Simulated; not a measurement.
# Bands, cutoff and cost in G0W0 for Bi2Te2Se (R-3m)

Wanted: a G0W0 gap for Bi2Te2Se (R-3m) that is converged in bands and cutoff, or an estimate of the limit.

Calculated with an electronic-structure code; G0W0 on LDA, plane waves, PAW.

### 1. Set-up

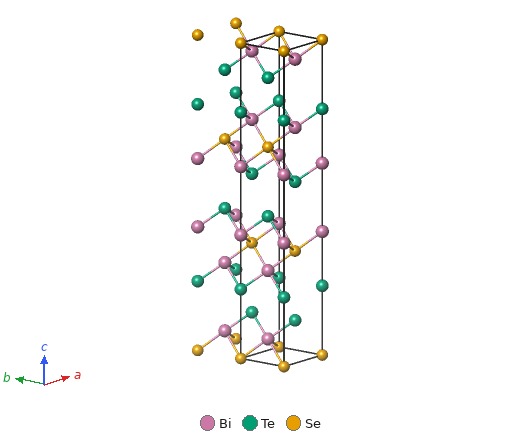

Start, viewed from a free direction; bismuth pink, tellurium teal, selenium orange. 1×2×1 cells are drawn. This picture shows the conventional cell, with its axes. Bonds to atoms that aren't drawn are left out. Some periodic images of atoms are drawn too.

The cell and positions are those that the Materials Project relaxed with its own functionals (PBE, PBE+U or r2SCAN), kept fixed. Spin-orbit coupling is left out unless a step names it. The default PAW set here is soft_2. Its files were made with PBE.

### 2. 167 empty bands, screening to 57 eV

G0W0 replaces the xc potential by the self-energy, built once from these orbitals. Only a window of levels is corrected, while the sums run over the empty bands that the input names.

Input file input.yaml:

```yaml
crystal:
  lattice:
    - [2.1609687617, 1.2476358963, 10.5855712543]
    - [-2.1609687617, 1.2476358963, 10.5855712543]
    - [0.0, -2.4952717926, 10.5855712543]
  atoms:
    - { symbol: Bi, position: [0.60827876, 0.60827876, 0.60827876] }
    - { symbol: Bi, position: [0.39172124, 0.39172124, 0.39172124] }
    - { symbol: Te, position: [0.21959513, 0.21959513, 0.21959513] }
    - { symbol: Te, position: [0.78040487, 0.78040487, 0.78040487] }
    - { symbol: Se, position: [0.0, 0.0, 0.0] }
kpoints:
  mp_grid: { grid: [4, 4, 4] }
hamiltonian:
  xc: lda
scf:
  occupations: { method: fixed }
gw:
  n_empty_bands: 167
  ecut_chi: 57
  qp_bands: [v2, c2]
  qp_kpoints: band_edges
  screening: { model: contour_deformation }
```

The run is started by

```bash
$ dft run input.yaml --threads 3 --pin off --max-ram 92160MiB --backend cuda --events-out ev --progress --plain --runs-dir out --devices 1 --max-vram 13GiB  # rebuilt from the run's record
```

Numbers of over 12 decimals in the logs are rounded to 6 here.

The program printed:

```text
GPUs: using 1 of 1 available (devices: 1).
Engine: dft, x86_64-unknown-linux-gnu
Pseudopotentials: kind: paw
Pseudopotential: Bi, paw, valence charge 15, recommended cutoff 420 eV (normal), Bi.paw
Pseudopotential: Te, paw, valence charge 16, recommended cutoff 420 eV (normal), Te.paw
Pseudopotential: Se, paw, valence charge 16, recommended cutoff 420 eV (normal), Se.paw
Functional definition: SPW92
  exchange = slater_x
  correlation = pw_c
device memory: the entry about to start is reckoned to put 4.9 GiB on a device that reports 41.5 GiB free (of which the cap on the GPU budget leaves the run 13.0 GiB)
GPU FFT provider: cuFFT
GPU libraries: cuBLAS 13.8.2, cuFFT 12.4.0, cuSOLVER 12.3.4
Crystal: 5 atoms, lattice volume = 171.239 Å³
Basis set: ecut = 420 eV, 3335 PW (Γ)
Bands: 47, of which v1, the nominal top of the filled ones, is band 39 counted from 1 (38 counted from 0)
Symmetry: 12 space group operations
Space group: R-3m (ITA 166), of the structure as read, at distance tolerance 5.6e-5 Å
k-points: 13 of 64
Non-local potential: Bi, projectors of the file, l = 0: 2, l = 1: 2, l = 2: 2, l = 3: 2
Non-local potential: Te, projectors of the file, l = 0: 2, l = 1: 2, l = 2: 2, l = 3: 2
Non-local potential: Se, projectors of the file, l = 0: 2, l = 1: 2, l = 2: 3, l = 3: 1
PAW form: soft (Blöchl's): semilocal exchange-correlation on the pseudo side does not see the compensation charge
PAW frozen core: Bi, regenerated for the run's functional, and the local potential with it (the file was generated under x = pbe(κ = 0.804, μ = 0.219515), c = pbe(β = 0.066725))
PAW frozen core: Te, regenerated for the run's functional, and the local potential with it (the file was generated under x = pbe(κ = 0.804, μ = 0.219515), c = pbe(β = 0.066725))
PAW frozen core: Se, regenerated for the run's functional, and the local potential with it (the file was generated under x = pbe(κ = 0.804, μ = 0.219515), c = pbe(β = 0.066725))
PAW one-centre angular grid: Bi, 590 points (default); XC on 64 Gauss nodes
PAW one-centre angular grid: Te, 590 points (default); XC on 64 Gauss nodes
PAW one-centre angular grid: Se, 590 points (default); XC on 64 Gauss nodes
Initial density: superposition of atomic densities (neutral atoms: chi_scale 0, normalization atom), corrected by the library's trained network
Initial wavefunctions: pseudopotential atomic-orbital guess
GPU buffer pool allocated for 421875 grid points (all kernels)
GPU transforms: local potential and band sums: pruned to the plane-wave sphere, on 75×75×75
Functional: x = slater, c = lda
SCF iter   1: F=—  HF=-43210.638762 eV  |F-HF|=—  |Δ(HF+E_count)|=         —  Δρ=3.90e-3  dr2=3.01e-2  ethr=1.77e-3  ⟨swp⟩=5.0  Hψ=2060  notcnv=0  defer=67
preconditioner: auto → Resta (q_TF=auto, 2.393 Å⁻¹)  ε∞=4.0  [insulator: Δε(μ)=0.340 eV  Ē_g=8.605 eV  n_scr=44 (ndim 8)  ℏωp=15.0 eV  f_vac=0.050  ε∞_Penn≈4.0]
SCF iter   2: F=—  HF=-43210.630800 eV  |F-HF|=—  |Δ(HF+E_count)|=   7.96e-3  Δρ=2.09e-3  dr2=6.35e-3  ethr=3.86e-5  ⟨swp⟩=3.1  Hψ=852  notcnv=0  defer=75
SCF iter   3: F=—  HF=-43210.629904 eV  |F-HF|=—  |Δ(HF+E_count)|=   8.96e-4  Δρ=1.01e-3  dr2=2.43e-3  ethr=8.14e-6  ⟨swp⟩=3.0  Hψ=833  notcnv=0  defer=75
SCF iter   4: F=—  HF=-43210.629608 eV  |F-HF|=—  |Δ(HF+E_count)|=   2.96e-4  Δρ=2.09e-4  dr2=1.44e-4  ethr=3.12e-6  ⟨swp⟩=2.1  Hψ=721  notcnv=0  defer=75
SCF iter   5: F=—  HF=-43210.629585 eV  |F-HF|=—  |Δ(HF+E_count)|=   2.34e-5  Δρ=7.17e-5  dr2=1.03e-5  ethr=1.84e-7  ⟨swp⟩=2.0  Hψ=1096  notcnv=0  defer=55
SCF iter   6: F=—  HF=-43210.629584 eV  |F-HF|=—  |Δ(HF+E_count)|=   4.64e-7  Δρ=1.73e-5  dr2=7.58e-7  ethr=1.32e-8  ⟨swp⟩=2.0  Hψ=1097  notcnv=0  defer=29
SCF iter   7: F=—  HF=-43210.629585 eV  |F-HF|=—  |Δ(HF+E_count)|=   2.39e-7  Δρ=5.81e-6  dr2=1.03e-7  ethr=1.28e-10  ⟨swp⟩=11.5  Hψ=2926  notcnv=0
SCF iter   8: F=-43210.629585 eV  HF=-43210.629585 eV  |F-HF|=1.40e-9  |Δ(HF+E_count)|=   1.69e-8  Δρ=1.75e-6  dr2=1.14e-8  ethr=1.28e-10  ⟨swp⟩=3.0  Hψ=1235  notcnv=0
SCF 1 converged in 8 iterations: F = -43210.629585 eV  dr2 = 1.14e-8
  greatest PAW one-centre occupation: 1.000 electrons in one spin orbital (limit 2), on the Se atom at site 4 (counted from 0), in its partial waves of l = 2
device memory: the entry about to start is reckoned to put 5.9 GiB (of the 6.0 GiB reckoned in all, the device holds 0.1 GiB already) on a device that reports 43.2 GiB free (of which the cap on the GPU budget leaves the run 13.0 GiB)
NSCF: frozen V_eff on 13 k-points
the band table was solved once the SCF had ended and its energy, with any forces and stress, was formed, with the checks that follow a solve (2491 applications of the Hamiltonian). They found nothing against the state; the energy, forces and stress were not computed again (output.eigenvalues in the input reference)
device memory: the entry about to start is reckoned to put 4.3 GiB on a device that reports 42.7 GiB free (of which the cap on the GPU budget leaves the run 13.0 GiB)
NSCF: frozen V_eff on 13 k-points
G₀W₀ screening: q 1/13
[... further progress lines ...]
device memory: the entry about to start is reckoned to put 1.4 GiB on a device that reports 39.4 GiB free (of which the cap on the GPU budget leaves the run 13.0 GiB)
NSCF: frozen V_eff on 1 k-points
device memory: the entry about to start is reckoned to put 1.4 GiB on a device that reports 39.4 GiB free (of which the cap on the GPU budget leaves the run 13.0 GiB)
NSCF: frozen V_eff on 1 k-points
device memory: the entry about to start is reckoned to put 1.4 GiB on a device that reports 39.4 GiB free (of which the cap on the GPU budget leaves the run 13.0 GiB)
NSCF: frozen V_eff on 1 k-points
SCF converged after 8 iterations
Free energy (F): -43210.629585 eV
Harris-Foulkes:  -43210.629585 eV  (|F-HF|=1.40e-9)
Internal energy: -43210.629585 eV  (E = F + TS)
E sigma→0 (E₀):  -43210.629585 eV
Fermi energy:    7.648155 eV
--- Per-component energies (eV) ---
  E_band       = -1198.540830
  E_kinetic    = 1084.888843
  E_local      = -9075.541963  (includes V_loc(G=0)·N_el)
  E_nonlocal   = -68.433996
  E_hartree    = 4293.669061
  E_xc         = -652.212378
  E_vxc        = -597.121419  (∫ρ·V_xc dr)
  E_paw        = -31552.016652  (= ΣΔE_a)
  E_vpaw       = -1129.672826  (= ΣTr[D̂ρ^β])
  E_aug_tail   = -0.002028  (compensation charges beyond the density's cutoff)
  E_ewald      = -7244.545389
  E_core_change = 3.564915  (= ΣΔE_core)
  E_smearing   = -0.000000  (= −TS)
  E_closure    = 0.000000  (closes the sum)
  Σ components = -43210.629585   (vs F -43210.629585, Δ=0.00e0)
--- Band table (eV; the first three rows and the last of 13) ---
  k-point 0: bands = [... 35 lower, 6.6483, 7.0618, 7.0618, 7.6482, 8.0157, 9.0070, 9.0070, 9.7970, ... 4 higher]
  k-point 1: bands = [... 35 lower, 6.1696, 6.7507, 6.9358, 7.2761, 8.7691, 9.7167, 9.8807, 10.3523, ... 4 higher]
  k-point 2: bands = [... 35 lower, 5.5011, 6.0484, 6.8535, 7.1236, 8.6816, 9.6152, 10.4819, 10.7266, ... 4 higher]
  k-point 12: bands = [... 35 lower, 6.7273, 6.9529, 6.9529, 7.0980, 8.4449, 9.1672, 9.1672, 9.6890, ... 4 higher]
--- G₀W₀: contour deformation, 8 samples at zero and on the imaginary axis and 1 off it, 64 q-points, 167 empty bands' worth ---
  eigenvalues of the whole cell's RPA ε∞ on this k-mesh (on a slab, of 1 + 4πα/V) = 24.3333, 30.0270, 30.0270; static W/v taken at q = 0 is 0.027292
  bands read: the sum over 206 bands ends inside a degenerate multiplet in 1 slot, whose members it reads at an even weight; the widest, k=12: bands 206 to 207 (counted from 1) at 1/2 each
  gw.qp_kpoints: band_edges: 10 of 13 stored k-points solved, in 1 pass; an edge of the gap read off the rows below is read off those points alone
    valence top: of the k-points left out ik 3 came nearest to being solved in a further pass, in band 39 (counted from 1, as in the quasiparticle table): it holds the edge there only if its correction is more favourable than any solved in that band by at least 0.524 eV; those differ by 0.152 eV
    conduction bottom: of the k-points left out ik 9 came nearest to being solved in a further pass, in band 40 (counted from 1, as in the quasiparticle table): it holds the edge there only if its correction is more favourable than any solved in that band by at least 0.926 eV; those differ by 0.088 eV
    ik  band        ε_KS         Σx   Σc(E_QP)       V_xc       Z   E_QP_lin       E_QP  E_QP is
     0    38      7.0618   -15.8140     1.4960   -14.4712  0.7435     7.2151     7.2151  root
     0    39      7.6482   -14.9430     0.5314   -14.7009  0.7606     7.9385     7.9374  root
     0    40      8.0157    -9.8618    -2.6494   -13.0731  0.7833     8.6050     8.5776  root
     0    41      9.0070   -10.0704    -2.8922   -13.5078  0.7651     9.5831     9.5521  root
     1    38      6.9358   -16.0378     1.6732   -14.5133  0.7376     7.0845     7.0845  root
     1    39      7.2761   -15.6451     1.2105   -14.6801  0.7465     7.5212     7.5216  root
     1    40      8.7691    -9.6833    -2.8959   -13.1159  0.7690     9.3302     9.3058  root
     1    41      9.7167   -10.2793    -3.1664   -14.0300  0.7517    10.3397    10.3010  root
     2    38      6.8535   -16.0073     1.6872   -14.4529  0.7389     6.9862     6.9863  root
     2    39      7.1236   -15.3351     1.1134   -14.4297  0.7516     7.3318     7.3316  root
     2    40      8.6816    -9.4086    -2.8953   -12.8441  0.7789     9.2463     9.2217  root
     2    41      9.6152    -9.9038    -3.0747   -13.5408  0.7618    10.2107    10.1775  root
     5    38      6.5252   -14.8681     1.4310   -13.6105  0.7260     6.6977     6.6986  root
     5    39      7.2524   -15.8918     1.3081   -14.7988  0.7497     7.4677     7.4675  root
     5    40      9.4409    -9.8987    -3.1094   -13.5968  0.7654    10.0678    10.0295  root
     5    41     10.1489   -10.3646    -3.3706   -14.3734  0.7474    10.8023    10.7872  root
     6    38      6.6264   -15.8488     1.8347   -14.1281  0.7257     6.7401     6.7403  root
     6    39      6.7284   -15.5443     1.4814   -14.2232  0.7430     6.8888     6.8888  root
     6    40      9.2307    -9.2018    -3.0575   -12.7595  0.7633     9.7484     9.7309  root
     6    41      9.3692    -9.1435    -3.1121   -12.7819  0.7563     9.8964     9.8955  root
     7    38      7.0130   -15.7918     1.5262   -14.4162  0.7411     7.1636     7.1636  root
     7    39      7.3558   -14.4201     0.4799   -14.2528  0.7575     7.6685     7.6685  root
     7    40      8.2727   -10.3867    -2.5586   -13.4672  0.7650     8.8132     8.7945  root
     7    41      9.0818   -10.1387    -2.9294   -13.6137  0.7615     9.6609     9.6274  root
[...]
11    38      6.8735   -15.7172     1.5750   -14.3061  0.7327     7.0368     7.0374  root
    11    39      6.9825   -15.5127     1.2726   -14.4521  0.7491     7.1947     7.1945  root
    11    40      9.3641    -9.4998    -3.0586   -13.1034  0.7682     9.9378     9.9091  root
    11    41      9.5233    -9.3330    -3.0793   -12.9548  0.7709    10.0935    10.0658  root
    12    38      6.9529   -15.7977     1.5830   -14.3594  0.7374     7.0975     7.0976  root
    12    39      7.0980   -14.6016     0.8067   -14.0702  0.7450     7.3712     7.3733  root
    12    40      8.4449   -10.1941    -2.7878   -13.4913  0.7564     8.9822     8.9543  root
    12    41      9.1672   -10.2183    -2.9777   -13.7418  0.7570     9.7503     9.7130  root
```

Run time: 36 s. Hardware: 1 × NVIDIA H100 80GB HBM3 (shared by 6 runs) with 3 threads of AMD EPYC 7R13 (Zen 3), shared host; peak memory 1.4 GiB.

This step gave:

```
bands summed                                 : 206
RPA ε∞ on this mesh (eigenvalues)            : 24.33, 30.03, 30.03
plane waves in the screening matrix          : 175
q-points in the mesh                         : 64
G0W0 gap on the mesh                         : 0.6402 eV
k of the valence top                         : 0, 0, 0
k of the conduction bottom                   : 0, 0, 0
starting gap on the mesh                     : 0.3676 eV
Z at the valence top                         : 0.7606
Z at the conduction bottom                   : 0.7833
least direct G0W0 gap on the computed points : 0.6402 eV
```

The gap on the mesh goes from 0.37 eV to 0.64 eV, a correction of +0.27 eV. Between the two edge states, bare exchange in place of the xc potential would open the gap by 3.45 eV, and correlation takes back 3.18 eV.

### 3. 473 empty bands, screening to 114 eV

Another rung: the empty bands reach about as high as the screening cutoff, so the two stay in balance.

Edit input.yaml of step 2 so:

```diff
@@ -18,4 +18,4 @@
 gw:
-  n_empty_bands: 167
-  ecut_chi: 57
+  n_empty_bands: 473
+  ecut_chi: 114
   qp_bands: [v2, c2]
```

The program printed:

```text
GPUs: using 1 of 1 available (devices: 1).
[...]
GPU FFT provider: cuFFT
GPU libraries: cuBLAS 13.8.2, cuFFT 12.4.0, cuSOLVER 12.3.4
Crystal: 5 atoms, lattice volume = 171.239 Å³
Basis set: ecut = 420 eV, 3335 PW (Γ)
Bands: 47, of which v1, the nominal top of the filled ones, is band 39 counted from 1 (38 counted from 0)
Symmetry: 12 space group operations
[...]
k-points: 13 of 64
[...]
GPU buffer pool allocated for 421875 grid points (all kernels)
[...]
SCF iter   1: F=—  HF=-43210.638762 eV  |F-HF|=—  |Δ(HF+E_count)|=         —  Δρ=3.90e-3  dr2=3.01e-2  ethr=1.77e-3  ⟨swp⟩=5.0  Hψ=2060  notcnv=0  defer=67
[...]
SCF iter   8: F=-43210.629585 eV  HF=-43210.629585 eV  |F-HF|=1.40e-9  |Δ(HF+E_count)|=   1.69e-8  Δρ=1.75e-6  dr2=1.14e-8  ethr=1.28e-10  ⟨swp⟩=3.0  Hψ=1235  notcnv=0
SCF 1 converged in 8 iterations: F = -43210.629585 eV  dr2 = 1.14e-8
[...]
NSCF: frozen V_eff on 13 k-points
[...]
G₀W₀ screening: q 1/13
[... further progress lines ...]
[...]
SCF converged after 8 iterations
Free energy (F): -43210.629585 eV
[...]
Internal energy: -43210.629585 eV  (E = F + TS)
E sigma→0 (E₀):  -43210.629585 eV
Fermi energy:    7.648155 eV
[...]
--- Band table (eV; the first three rows and the last of 13) ---
  k-point 0: bands = [... 35 lower, 6.6483, 7.0618, 7.0618, 7.6482, 8.0157, 9.0070, 9.0070, 9.7970, ... 4 higher]
  k-point 1: bands = [... 35 lower, 6.1696, 6.7507, 6.9358, 7.2761, 8.7691, 9.7167, 9.8807, 10.3523, ... 4 higher]
  k-point 2: bands = [... 35 lower, 5.5011, 6.0484, 6.8535, 7.1236, 8.6816, 9.6152, 10.4819, 10.7266, ... 4 higher]
  k-point 12: bands = [... 35 lower, 6.7273, 6.9529, 6.9529, 7.0980, 8.4449, 9.1672, 9.1672, 9.6890, ... 4 higher]
[...]
`?` marks the rows in doubt; gw_qp.tsv's column doubts and the gw_qp event give each row's grounds
[...]
0    38      7.0618   -15.8140     1.1346   -14.4712  0.7402     6.8547     6.8537  root
     0    39      7.6482   -14.9430     0.1562   -14.7009  0.7573     7.5624     7.5623  root
     0    40      8.0157    -9.8618    -2.9243   -13.0731  0.7814     8.2957     8.3028  root ?
     0    41      9.0070   -10.0704    -3.1891   -13.5078  0.7627     9.2525     9.2553  root
     1    38      6.9358   -16.0378     1.3160   -14.5133  0.7340     6.7280     6.7273  root
     1    39      7.2761   -15.6451     0.8447   -14.6801  0.7428     7.1557     7.1558  root
     1    40      8.7691    -9.6833    -3.1819   -13.1159  0.7666     9.0167     9.0198  root
     1    41      9.7167   -10.2793    -3.4757   -14.0300  0.7490     9.9884     9.9918  root ?
     2    38      6.8535   -16.0073     1.3334   -14.4529  0.7354     6.6340     6.6327  root
     2    39      7.1236   -15.3351     0.7572   -14.4297  0.7483     6.9758     6.9753  root
[...]
8    40      8.5574    -9.6495    -3.1309   -13.0589  0.7775     8.8300     8.8358  root ?
     8    41      9.5570   -10.2001    -3.3751   -13.8495  0.7573     9.8269     9.8313  root ?
[...]
10    41      9.6355   -10.4257    -3.3830   -14.0815  0.7535     9.9056     9.9084  root ?
[...]
12    38      6.9529   -15.7977     1.2295   -14.3594  0.7341     6.7445     6.7441  root
    12    39      7.0980   -14.6016     0.4664   -14.0702  0.7417     7.0330     7.0330  root
    12    40      8.4449   -10.1941    -3.0820   -13.4913  0.7541     8.6596     8.6602  root
    12    41      9.1672   -10.2183    -3.2774   -13.7418  0.7546     9.4123     9.4133  root
```

Elapsed: 1.8 min, on 1 × NVIDIA H100 80GB HBM3 (shared by 6 runs) with 3 threads; peak memory 2.1 GiB.

Numbers from this step:

```yaml
bands_summed: 512
rpa_eps_infinity_on_this_mesh_eigenvalues: 24.33, 29.97, 29.97
plane_waves_in_the_screening_matrix: 475
q_points_in_the_mesh: 64
g0w0_gap_on_the_mesh: 0.7405 eV
k_of_the_valence_top: 0, 0, 0
k_of_the_conduction_bottom: 0, 0, 0
starting_gap_on_the_mesh: 0.3676 eV
z_at_the_valence_top: 0.7573
z_at_the_conduction_bottom: 0.7814
least_direct_g0w0_gap_on_the_computed_points: 0.7405 eV
```

Against the run with 4×4×4 mesh, 167 empty bands, screening to 57 eV, the gap moves by +0.10 eV.

### 4. 1018 empty bands, screening to 190 eV

Edit input.yaml of step 3 so:

```diff
@@ -18,4 +18,4 @@
 gw:
-  n_empty_bands: 473
-  ecut_chi: 114
+  n_empty_bands: 1018
+  ecut_chi: 190.0
   qp_bands: [v2, c2]
```

The program printed:

```text
GPUs: using 1 of 1 available (devices: 1).
[...]
GPU FFT provider: cuFFT
GPU libraries: cuBLAS 13.8.2, cuFFT 12.4.0, cuSOLVER 12.3.4
Crystal: 5 atoms, lattice volume = 171.239 Å³
Basis set: ecut = 420 eV, 3335 PW (Γ)
Bands: 47, of which v1, the nominal top of the filled ones, is band 39 counted from 1 (38 counted from 0)
Symmetry: 12 space group operations
[...]
k-points: 13 of 64
[...]
11    41      9.5233    -9.3330    -3.4974   -12.9548  0.7682     9.6474     9.6476  root
    12    38      6.9529   -15.7977     1.0680   -14.3594  0.7335     6.6106     6.5826  root ?
    12    39      7.0980   -14.6016     0.3188   -14.0702  0.7406     6.8881     6.8855  root
    12    40      8.4449   -10.1941    -3.2338   -13.4913  0.7536     8.5083     8.5082  root
    12    41      9.1672   -10.2183    -3.4093   -13.7418  0.7540     9.2813     9.2814  root
[key lines of the parts left out:]
SCF converged after 8 iterations
Free energy (F): -43210.629585 eV
Fermi energy:    7.648155 eV
```

It took 2.9 min on 1 × NVIDIA H100 80GB HBM3 (shared by 6 runs) with 3 threads; peak memory 4.2 GiB.

This step gave:

```yaml
bands_summed: 1057
rpa_eps_infinity_on_this_mesh_eigenvalues: 24.32, 29.97, 29.97
plane_waves_in_the_screening_matrix: 1001
g0w0_gap_on_the_mesh: 0.7884 eV
k_of_the_valence_top: 0, 0, 0
k_of_the_conduction_bottom: 0, 0, 0
starting_gap_on_the_mesh: 0.3676 eV
least_direct_g0w0_gap_on_the_computed_points: 0.7884 eV
```

Against the run with 4×4×4 mesh, 473 empty bands, screening to 114 eV, the gap moves by +0.05 eV.

(Part 1 of 2 ends here.)

[Paths, hosts, dates, memory and timing lines, banners, echoed tables and standing remarks are left out of the program output.]

[Logs are printed without paths, hosts, clocks, repeated set-up lines and the standing remarks that a program may print on its own settings, such as how far it seeks lower states.]

[Runs of the session that timed out or met a known fault of the program may be left out.]

[Cells called generated may have been cut or substituted from an entry of the Crystallography Open Database or the Materials Project.]

[Hosts, paths, dates, database ids (printed as entryN), source tags and the programs' standing remarks are cut or masked in the printed files.]
